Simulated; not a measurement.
# The crystal structure of CdCl₂

CdCl₂ in the monoclinic space group C2, with a = 5.644 Å, b = 5.643 Å, c = 5.621 Å and β = 90.2°. This is the relaxed structure, by PBEsol.

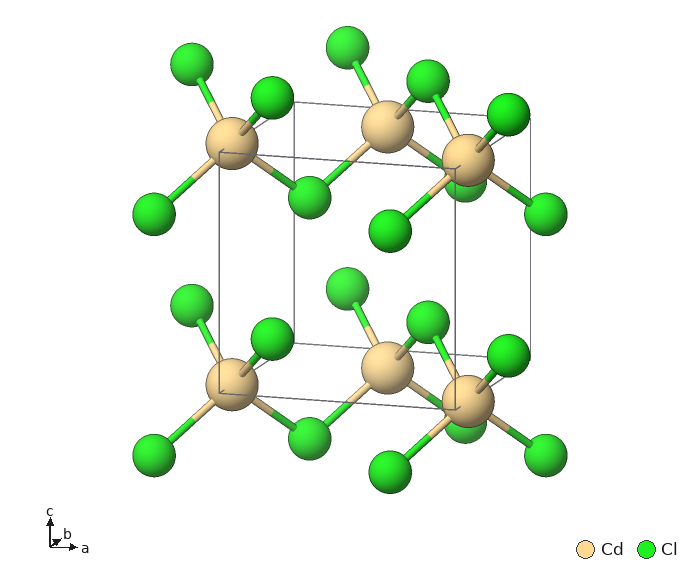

The frame is the conventional cell. Atoms beyond the cell are drawn where they complete the neighbours of those inside.

Each Cd has four Cl neighbours, 2.47 Å away, at the corners of a tetrahedron. The CdCl₄ tetrahedra share corners with one another. Each Cl is bound to two Cd. The bonds drawn link the atoms into layers; none run from one layer to the next.

With 2 formula units in a cell of 179.0 Å³ the density is 3.40 g/cm³. CdCl₂ normally takes another structure (R3̄m).

Measured cost: 80 s on 2 threads of Intel Xeon Platinum 8259CL at 2.50GHz (Skylake/Cascade Lake), shared host (cell relaxation, PBEsol, CdCl2, 3 atoms, k-mesh 6×6×6, cutoff 420 eV).
